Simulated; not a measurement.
# Run report: GdIrSi3, single-point calculation

The run: single-point calculation of GdIrSi3 (I4mm, 5 atoms in the cell). Method and program: DFT PBE, scalar-relativistic, plane waves, PAW, spin-polarised.

The structure derives from a Materials Project entry. Figures and captions count atoms from 1; the log counts them from 0 in places.

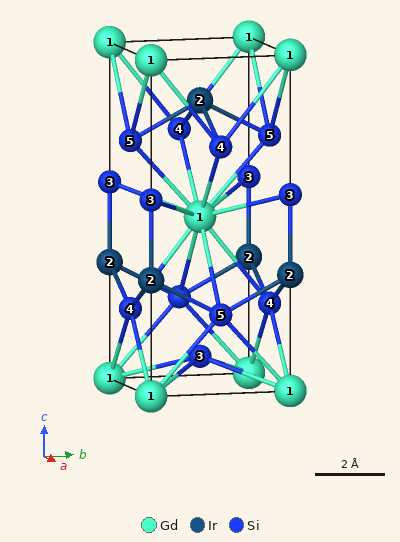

**Figure 1.** The structure (ball-and-stick view of the cell 2 times as large as that of the calculation, set on its symmetry axes, seen slightly off an axis; atoms are numbered from 1 in the order of the input). An atom can appear more than once, as a periodic image.

## Input
```yaml
crystal:
  lattice:
    - [-2.11285347, 2.11285347, 4.92982354]
    - [2.11285347, -2.11285347, 4.92982354]
    - [2.11285347, 2.11285347, -4.92982354]
  atoms:
    - { symbol: Gd, position: [0.00066, 0.00066, 0.0], spin: 7.0 }
    - { symbol: Ir, position: [0.346152, 0.346152, 0.0] }
    - { symbol: Si, position: [0.584823, 0.584823, 0.0] }
    - { symbol: Si, position: [0.234945, 0.734945, 0.5] }
    - { symbol: Si, position: [0.734945, 0.234945, 0.5] }
basis:
  ecutwfc: 420
kpoints:
  mp_grid: { grid: [6, 6, 6] }
hamiltonian:
  xc: pbe
scf:
  occupations: { method: gaussian, width: 0.1 }
  lower_state_search: "off"
output:
  forces: true
  stress: true
  eigenvalues: true
  populations: true
  hubbard: { sites: [{ species: Gd, l: f }] }
magnetization:
  spin_polarized: true
```

Machine: 8 threads of Arm Neoverse V2, 24 GiB of memory available, shared host.

Run as:
```bash
dft run input.yaml --threads 8 --pin off --max-ram 14336MiB --backend cpu --events-out ev --progress --plain --runs-dir out
```

## The program's output
```
Gd: projections on atomic orbitals take those of the free atom [Kr 4d10] 4f7 5s2 5p6 5d1 6s2, of charge +0.00 (hamiltonian.pseudopotentials.projection_atoms); the dataset's partial waves leave at most 2.5e-4 of an orbital's norm unspanned inside its sphere
Engine: dft, aarch64-unknown-linux-gnu
Pseudopotentials: kind: paw
Pseudopotential: Gd, paw, valence charge 18, recommended cutoff 420 eV (normal), Gd.paw
Pseudopotential: Ir, paw, valence charge 17, recommended cutoff 420 eV (normal), Ir.paw
Pseudopotential: Si, paw, valence charge 4, recommended cutoff 420 eV (normal), Si.paw
Functional definition: PBE
  parameter kappa = 0.804
  parameter beta = 0.06672455060314922
  exchange = pbe_x(kappa = kappa, mu = beta*pi^2/3)
  correlation = pbe_c(beta = beta)
Crystal: 5 atoms, lattice volume = 88.030 Å³
Basis set: ecut = 420 eV, 1685 PW (Γ), exchange–correlation on 80×80×80 points (8 copies of the dense FFT grid, shifted against one another)
Bands: 33, of which v1, the nominal top of the filled ones, is band 24 counted from 1 (23 counted from 0)
Symmetry: 8 space group operations
Space group: I4mm (ITA 107), of the structure as read, at distance tolerance 4.4e-5 Å
Magnetic group: BNS 107.227 (UNI 887), of the structure as read, at distance tolerance 4.4e-5 Å
k-points: 30 of 216 (time reversal used)
Non-local potential: Gd, projectors of the file, l = 0: 3, l = 1: 2, l = 2: 2, l = 3: 3
Non-local potential: Ir, projectors of the file, l = 0: 3, l = 1: 2, l = 2: 2, l = 3: 1
Non-local potential: Si, projectors of the file, l = 0: 2, l = 1: 2, l = 2: 2
PAW form: soft (Blöchl's): semilocal exchange-correlation on the pseudo side does not see the compensation charge
PAW one-centre angular grid: Gd, 590 points (default); XC on 64 Gauss nodes
PAW one-centre angular grid: Ir, 590 points (default); XC on 64 Gauss nodes
PAW one-centre angular grid: Si, 110 points (default); XC on 64 Gauss nodes
Initial density: superposition of atomic densities (chi_scale 0.1, normalization cell, long waves kept (reshape's long-wave potential 0.00 eV rms))
Starting moments: Σ|m| = 7 μB on 1 of 5 sites
Initial wavefunctions: pseudopotential atomic-orbital guess
Functional: x = pbe(κ = 0.804, μ = 0.2195149727645171), c = pbe(β = 0.06672455060314922)
SCF iter   1: F=—  HF=-23182.388727 eV  |F-HF|=—  |Δ(HF+E_count)|=         —  Δρ=3.08e-1 (↑1.70e-1 ↓3.08e-1)  dr2=2.58e2  dr2_m=7.17e0  M=2.749 μB ∫|m|=2.753 μB  β_m=0.04  ethr=3.10e-3  ⟨swp⟩=6.3  Hψ=8403  notcnv=0
Mixer restart at iter 1: flushing history
preconditioner: auto → Kerker (q_TF=auto, 2.457 Å⁻¹)  [metal: Δε(μ)=0.003 eV  Ē_g=8.712 eV  σ=0.100 eV  W_gap=0.02  n_scr=22 (ndim 8)  ℏωp=24.1 eV  f_vac=0.000  D(μ)=21.51/eV (n_scr^D=438)]
spin=Collinear: Kerker preconditioning applied to the charge; magnetization (m = ρ↑ − ρ↓) channel mixes plain (no charge-response kernel on spin).
SCF iter   2: F=—  HF=-23177.915694 eV  |F-HF|=—  |Δ(HF+E_count)|=    4.47e0  Δρ=1.46e-1 (↑1.46e-1 ↓1.35e-1)  dr2=1.21e1  dr2_m=1.46e1  M=6.589 μB ∫|m|=6.839 μB  β_m=1.00  ethr=3.10e-3  ⟨swp⟩=3.5  Hψ=4250  notcnv=0  defer=171
SCF iter   3: F=—  HF=-23176.039037 eV  |F-HF|=—  |Δ(HF+E_count)|=    1.88e0  Δρ=1.46e-1 (↑4.80e-2 ↓1.46e-1)  dr2=4.44e1  dr2_m=2.18e0  M=4.911 μB ∫|m|=5.020 μB  β_m=0.09  ethr=3.10e-3  ⟨swp⟩=3.0  Hψ=4364  notcnv=0  defer=93
Mixer restart at iter 3: flushing history
SCF iter   4: F=—  HF=-23175.654428 eV  |F-HF|=—  |Δ(HF+E_count)|=   3.85e-1  Δρ=6.64e-2 (↑3.19e-2 ↓6.64e-2)  dr2=1.57e0  dr2_m=1.77e0  M=6.871 μB ∫|m|=7.148 μB  β_m=0.24  ethr=3.10e-3  ⟨swp⟩=3.1  Hψ=3950  notcnv=0  defer=110
Mixer restart at iter 4: flushing history
SCF iter   5: F=—  HF=-23175.599836 eV  |F-HF|=—  |Δ(HF+E_count)|=   5.46e-2  Δρ=5.08e-2 (↑2.51e-2 ↓5.08e-2)  dr2=1.13e0  dr2_m=1.01e0  M=6.832 μB ∫|m|=7.105 μB  β_m=0.44  ethr=3.10e-3  ⟨swp⟩=2.0  Hψ=2732  notcnv=0  defer=126
Mixer restart at iter 5: flushing history
SCF iter   6: F=—  HF=-23175.827995 eV  |F-HF|=—  |Δ(HF+E_count)|=   2.28e-1  Δρ=2.78e-2 (↑1.59e-2 ↓2.78e-2)  dr2=6.89e-1  dr2_m=2.71e-1  M=6.760 μB ∫|m|=7.017 μB  β_m=1.00  ethr=2.41e-3  ⟨swp⟩=2.0  Hψ=2505  notcnv=0  defer=143
SCF iter   7: F=—  HF=-23176.952144 eV  |F-HF|=—  |Δ(HF+E_count)|=    1.12e0  Δρ=1.51e-2 (↑7.70e-3 ↓1.51e-2)  dr2=3.85e-1  dr2_m=2.04e-2  M=6.831 μB ∫|m|=7.090 μB  β_m=0.30  ethr=1.46e-3  ⟨swp⟩=2.3  Hψ=3166  notcnv=0  defer=163
Mixer restart at iter 7: flushing history
spin-set hold released at iteration 7 (site moments contracting): the magnetisation degrees of freedom join the quasi-Newton model from the next iteration; the mixer history was flushed
SCF iter   8: F=—  HF=-23178.002720 eV  |F-HF|=—  |Δ(HF+E_count)|=    1.05e0  Δρ=5.37e-3 (↑5.17e-3 ↓5.37e-3)  dr2=1.37e-1  dr2_m=6.45e-4  M=6.762 μB ∫|m|=7.013 μB  β_m=0.61  ethr=8.19e-4  ⟨swp⟩=2.1  Hψ=3258  notcnv=0  defer=168
SCF iter   9: F=—  HF=-23179.450846 eV  |F-HF|=—  |Δ(HF+E_count)|=    1.45e0  Δρ=2.33e-2 (↑1.35e-2 ↓2.33e-2)  dr2=1.23e0  dr2_m=2.51e-2  M=6.943 μB ∫|m|=7.158 μB  β_m=0.46  ethr=2.92e-4  ⟨swp⟩=3.7  Hψ=5342  notcnv=0  defer=93
SCF iter  10: F=—  HF=-23179.036416 eV  |F-HF|=—  |Δ(HF+E_count)|=   4.14e-1  Δρ=1.18e-2 (↑1.93e-3 ↓1.18e-2)  dr2=1.82e-1  dr2_m=2.29e-2  M=6.905 μB ∫|m|=7.141 μB  β_m=0.60  ethr=2.92e-4  ⟨swp⟩=3.4  Hψ=4462  notcnv=0  defer=91
SCF iter  11: F=—  HF=-23179.022087 eV  |F-HF|=—  |Δ(HF+E_count)|=   1.43e-2  Δρ=9.31e-3 (↑1.44e-3 ↓9.31e-3)  dr2=1.13e-1  dr2_m=1.42e-2  M=6.896 μB ∫|m|=7.134 μB  β_m=0.80  ethr=2.92e-4  ⟨swp⟩=1.5  Hψ=2445  notcnv=0  defer=91
SCF iter  12: F=—  HF=-23179.000657 eV  |F-HF|=—  |Δ(HF+E_count)|=   2.14e-2  Δρ=7.68e-4 (↑7.11e-4 ↓7.68e-4)  dr2=1.72e-3  dr2_m=2.49e-4  M=6.842 μB ∫|m|=7.095 μB  β_m=0.75  ethr=2.40e-4  ⟨swp⟩=2.4  Hψ=2878  notcnv=0  defer=91
SCF iter  13: F=—  HF=-23179.000551 eV  |F-HF|=—  |Δ(HF+E_count)|=   1.06e-4  Δρ=3.15e-4 (↑3.15e-4 ↓2.19e-4)  dr2=2.76e-4  dr2_m=5.04e-6  M=6.839 μB ∫|m|=7.092 μB  β_m=0.87  ethr=3.67e-6  ⟨swp⟩=2.1  Hψ=3222  notcnv=0  defer=91
SCF iter  14: F=—  HF=-23179.000594 eV  |F-HF|=—  |Δ(HF+E_count)|=   4.32e-5  Δρ=2.72e-4 (↑9.04e-5 ↓2.72e-4)  dr2=1.18e-4  dr2_m=1.79e-5  M=6.841 μB ∫|m|=7.094 μB  β_m=0.94  ethr=5.88e-7  ⟨swp⟩=2.0  Hψ=3036  notcnv=0  defer=91
SCF iter  15: F=—  HF=-23179.000578 eV  |F-HF|=—  |Δ(HF+E_count)|=   1.61e-5  Δρ=7.09e-5 (↑3.90e-5 ↓7.09e-5)  dr2=1.95e-5  dr2_m=6.39e-7  M=6.840 μB ∫|m|=7.094 μB  β_m=0.97  ethr=2.52e-7  ⟨swp⟩=1.5  Hψ=2051  notcnv=0  defer=91
SCF iter  16: F=—  HF=-23179.000581 eV  |F-HF|=—  |Δ(HF+E_count)|=   2.53e-6  Δρ=1.55e-5 (↑1.46e-5 ↓1.55e-5)  dr2=1.88e-6  dr2_m=1.58e-8  M=6.839 μB ∫|m|=7.093 μB  β_m=0.98  ethr=4.15e-8  ⟨swp⟩=1.8  Hψ=2515  notcnv=0  defer=91
SCF iter  17: F=—  HF=-23179.000581 eV  |F-HF|=—  |Δ(HF+E_count)|=   8.01e-8  Δρ=2.02e-5 (↑5.10e-6 ↓2.02e-5)  dr2=4.45e-7  dr2_m=1.08e-7  M=6.839 μB ∫|m|=7.093 μB  β_m=0.94  ethr=3.99e-9  ⟨swp⟩=2.3  Hψ=2910  notcnv=0  defer=91
SCF iter  18: F=-23179.000580 eV  HF=-23179.000580 eV  |F-HF|=1.86e-9  |Δ(HF+E_count)|=   6.39e-8  Δρ=1.07e-6 (↑7.04e-7 ↓1.07e-6)  dr2=3.82e-9  dr2_m=2.02e-10  M=6.839 μB ∫|m|=7.093 μB  ethr=2.13e-10  ⟨swp⟩=10.3  Hψ=9059  notcnv=0
SCF 1 converged in 18 iterations: F = -23179.000580 eV  dr2 = 3.82e-9
  greatest PAW one-centre occupation: 1.000 electrons in one spin orbital (limit 2), on the Ir atom at site 1 (counted from 0), in its partial waves of l = 0
```

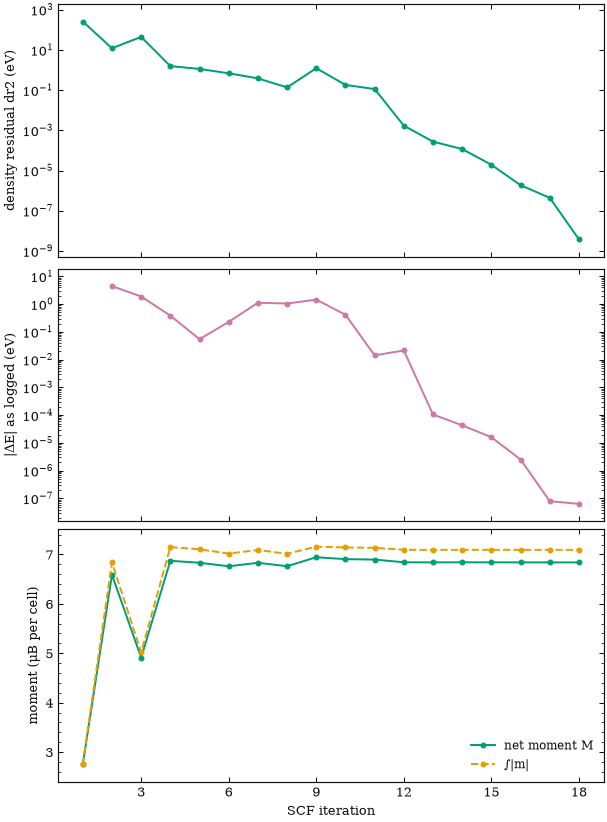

**Figure 2.** Convergence of the self-consistent field: density residual dr2, size of the energy change and magnetic moment against the SCF iteration. The residual falls unevenly and jumps up by a factor of two or more 2 times on the way down. The net moment goes from 2.7 to 6.8 μB per cell.

```
SCF converged after 18 iterations
Magnetization: 6.8390 μB (26.9195 up, 20.0805 down)
Absolute magnetization: 7.0934 μB (∫|ρ↑−ρ↓|, with the PAW one-centre terms)
Spin contamination: 0.1311 ħ² per cell (⟨S²⟩ above its minimum at these occupations)
Per-site moments (μB) at R_I (Å): [(6.891156405702079, 1.2792087651978354), (-0.01859782216997693, 0.9706998791451553), (-0.016243426611336823, 0.9706998791451553), (-0.01597669654883659, 0.9819214156120247), (-0.01597669654883659, 0.9819214156120247)]
Free energy (F): -23179.000580 eV
Harris-Foulkes:  -23179.000580 eV  (|F-HF|=1.86e-9)
Internal energy: -23178.991460 eV  (E = F + TS)
E sigma→0 (E₀):  -23178.996020 eV
Entropy (-TS):   -0.009120 eV (-1.824 meV/atom)
Fermi energy:    13.938340 eV
--- Per-component energies (eV) ---
  E_band       = -185.361374
  E_kinetic    = 1150.219384
  E_local      = -4239.608488  (includes V_loc(G=0)·N_el)
  E_nonlocal   = 440.179744
  E_hartree    = 1753.195423
  E_xc         = -670.082822
  E_vxc        = -697.793670  (∫ρ·V_xc dr)
  E_paw        = -17212.172264  (= ΣΔE_a)
  E_vpaw       = -344.749703  (= ΣTr[D̂ρ^β])
  E_aug_tail   = 0.000088  (compensation charges beyond the density's cutoff)
  E_ewald      = -4400.722525
  E_smearing   = -0.009120  (= −TS)
  E_closure    = -0.000000  (closes the sum)
  Σ components = -23179.000580   (vs F -23179.000580, Δ=0.00e0)
--- Forces (eV/Å), atoms counted from 1 ---
  atom   1  Gd     0.00000000     0.00000000     0.10278588
  atom   2  Ir     0.00000000     0.00000000     0.00442221
  atom   3  Si     0.00000000     0.00000000    -0.07762728
  atom   4  Si    -0.00000000    -0.00000000    -0.01477959
  atom   5  Si     0.00000000    -0.00000000    -0.01477959
  max |Σ_I F_I| component: 2.16e-5 eV/Å
--- Stress (GPa, compression-positive) ---
       -1.376711       0.000000      -0.000000
        0.000000      -1.376711      -0.000000
       -0.000000      -0.000000      -1.522420
  P = ⅓ Tr σ = -1.4253 GPa (-14.253 kbar)
--- Band table (eV; the first three rows and the last of 60) ---
  k-point 0 ↑: bands = ["-78.3981", "-35.3365", "-35.3310", "-35.3310", "-31.1623", "-8.6908", "-8.5777", "-8.5777", "1.6603", "6.8991", "7.1569", "8.4755", "8.4755", "9.1854", "9.4349", "9.4349", "9.4528", "9.4691", "9.5030", "9.5030", "9.6508", "10.6415", "10.7573", "10.9847", "12.1983", "12.1983", "14.1564", "14.1564", "14.4720", "15.8856", "16.3184", "17.4778", "17.4778"]
  k-point 1 ↑: bands = ["-78.3981", "-35.3364", "-35.3317", "-35.3316", "-31.1609", "-8.6853", "-8.6038", "-8.5988", "2.1331", "6.4062", "6.9190", "8.0347", "8.7915", "9.3158", "9.4323", "9.4373", "9.4578", "9.4592", "9.4799", "9.4862", "9.9457", "10.3132", "10.7537", "11.2932", "12.0495", "12.4296", "12.7990", "13.8476", "15.2156", "16.4528", "16.6418", "17.1654", "17.3628"]
  k-point 2 ↑: bands = ["-78.3981", "-35.3360", "-35.3328", "-35.3328", "-31.1583", "-8.6763", "-8.6463", "-8.6406", "3.3819", "5.5240", "6.4803", "7.7718", "9.0795", "9.3723", "9.3770", "9.4327", "9.4609", "9.4652", "9.5005", "9.5243", "9.5618", "9.8388", "10.5310", "11.5004", "11.5876", "11.5902", "12.3179", "16.0347", "16.0542", "16.4845", "17.2034", "17.3058", "17.5993"]
  k-point 29 ↓: bands = ["-78.4087", "-35.3497", "-35.3436", "-35.3436", "-28.1268", "-6.5515", "-6.3793", "-6.3793", "2.4400", "5.2063", "6.8967", "8.9053", "8.9053", "8.9248", "10.8019", "11.1423", "11.1423", "11.6544", "13.2584", "14.3855", "14.5220", "14.5220", "14.5874", "14.6701", "14.7133", "14.7133", "15.0270", "15.0270", "15.6579", "16.0570", "16.5251", "17.4867", "17.4867"]
--- Löwdin populations: 5 sites ---
  site symbol       q [e]    m [muB]
     0     Gd     17.7512     6.9877
     1     Ir     16.6962    -0.0240
     2     Si      4.1489    -0.0373
     3     Si      4.0131    -0.0368
     4     Si      4.0131    -0.0368
  spilling = 0.008031 (of n_electrons = 47.000000)
--- Occupation matrices: 1 shell (Löwdin-built; ε = 2.00e-2, provisional) ---
  Gd0 f_4F: site group C4v (4mm)
  Gd0 f_4F up     Tr n = 6.9923  λ = 0.998 0.999 0.999 0.999 0.999 0.999 0.999  [7× z3 0.14 E(0.57)]
  Gd0 f_4F dn     Tr n = 0.1920  λ = 0.009 0.009 0.027 0.033 0.033 0.037 0.044  [7× z3 0.14 E(0.57)]
  Tr n, λ and their labels are of the run-group-symmetrised matrices; stabiliser: 8 of 16 elements of G0×{1,Θ} (closed), max defect 2.7e-15 at τ = 4.2e-3
```

## File populations.tsv
```
# site	symbol	l	j	q_up	q_dn
# orbitals = lowdin
# n_electrons = 47.000000
# spilling = 0.008031
# projection_atom_Gd: [Kr 4d10] 4f7 5s2 5p6 5d1 6s2
0	Gd	0_5S	-	0.985418	0.987857
0	Gd	0_6S	-	0.219558	0.205030
0	Gd	1_5P	-	2.991438	2.985817
0	Gd	2_5D	-	1.180763	1.011053
0	Gd	3_4F	-	6.992311	0.192002
1	Ir	0_5S	-	0.982669	0.982556
1	Ir	0_6S	-	0.321012	0.325149
1	Ir	1_5P	-	2.991988	2.992352
1	Ir	2_5D	-	4.040443	4.060007
2	Si	0_3S	-	0.629462	0.634264
2	Si	1_3P	-	1.426346	1.458860
3	Si	0_3S	-	0.648508	0.656930
3	Si	1_3P	-	1.339626	1.368027
4	Si	0_3S	-	0.648508	0.656930
4	Si	1_3P	-	1.339626	1.368027
```

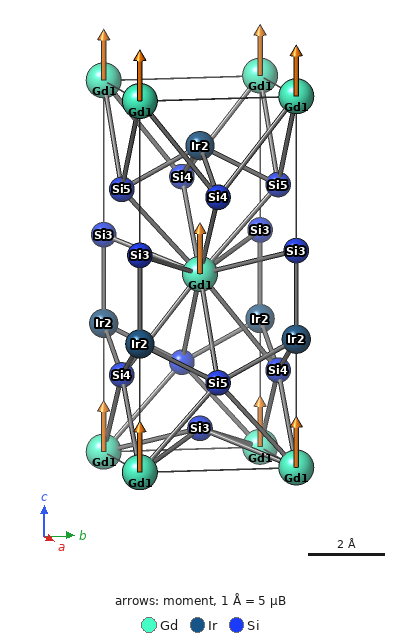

**Figure 3.** Magnetic moments of the sites as orange arrows (ball-and-stick view of the cell 2 times as large as that of the calculation, set on its symmetry axes, seen slightly off an axis; atoms are numbered from 1 in the order of the input); small moments hardly show. The run is collinear, so the axis drawn is arbitrary. Site moments: Gd1 (6.89 μB). They are counted near the atoms and needn't add up to the moment of the cell.

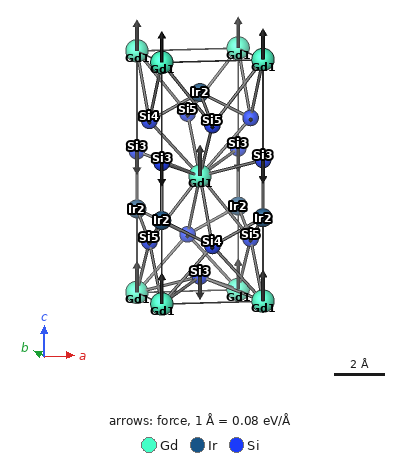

**Figure 4.** Forces on the atoms as black arrows (ball-and-stick view of the cell 2 times as large as that of the calculation, set on its symmetry axes, seen slightly off an axis; atoms are numbered from 1 in the order of the input); the smallest are left out. The largest act on Gd1 (0.10 eV/Å); Si3 (0.08 eV/Å). The geometry is not a stationary point of this energy.

## Key numbers

```json
{"quantity": "outcome", "value": "converged"}
{"quantity": "space group (tolerance 0.01 Å)", "value": "I4mm (107)"}
{"quantity": "electrons treated", "value": "47"}
{"quantity": "free energy", "value": "−23179.0006 eV"}
{"quantity": "Fermi energy", "value": "13.938 eV"}
{"quantity": "gap on the k-point mesh", "value": "none (metallic)"}
{"quantity": "net moment of the cell", "value": "6.84 μB"}
{"quantity": "integrated absolute moment", "value": "7.09 μB"}
{"quantity": "pressure", "value": "−1.43 GPa"}
{"quantity": "largest force (length of the vector)", "value": "0.103 eV/Å"}
{"quantity": "wall time", "value": "5.5 s (CPU time 39 s)"}
{"quantity": "peak memory", "value": "0.57 GiB"}
```

## Remarks

The electronic state found may not be the lowest one. Spin–orbit coupling is left out, which matters for Ir.
